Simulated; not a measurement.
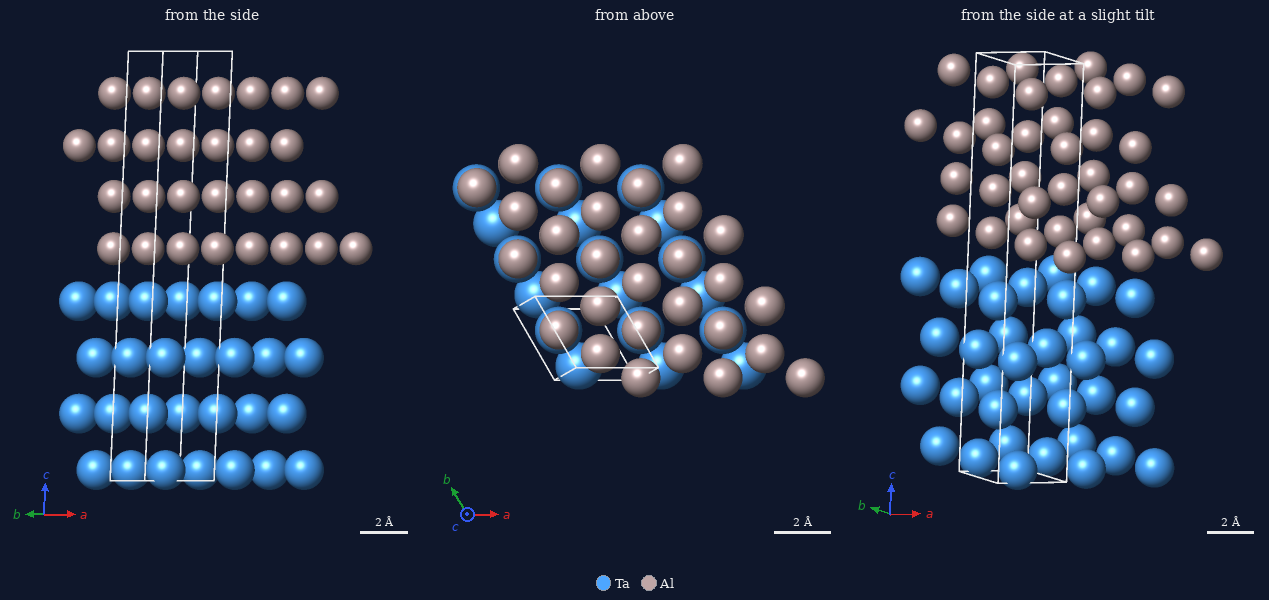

A spheres-only picture of a periodic stack of two materials, seen from the side, from above and from the side at a slight tilt; the box is the simulation cell in a reduced setting, and 3×3 cells are drawn in the plane (a layer on the cell's face shows at both ends).

### Identify both sides of the interface and their planes.

Ta (1 1 1) (Fm-3m, 4 atoms) and Al (1 1 1) (Fm-3m, 4 atoms).

### Give the in-plane cell and the period of the stack.

The in-plane vectors are 2.99 and 2.99 Å long, those of Ta, to which Al is strained; the stack repeats after 18.5 Å.

The atoms and the stacking vector were relaxed with DFT PBE, scalar-relativistic, plane waves, PAW, the in-plane cell held. The two parents, named as they started, are listed structures, not always the stable forms, and thin layers can change their stacking on relaxation.

The PBE cell relaxation behind this (8 atoms in its input) took 8.2 min (wall time) on one thread of Intel Xeon Platinum 8259CL (Skylake/Cascade Lake), with a peak memory of 0.73 GiB. The host was shared with other jobs. The program was a development build.
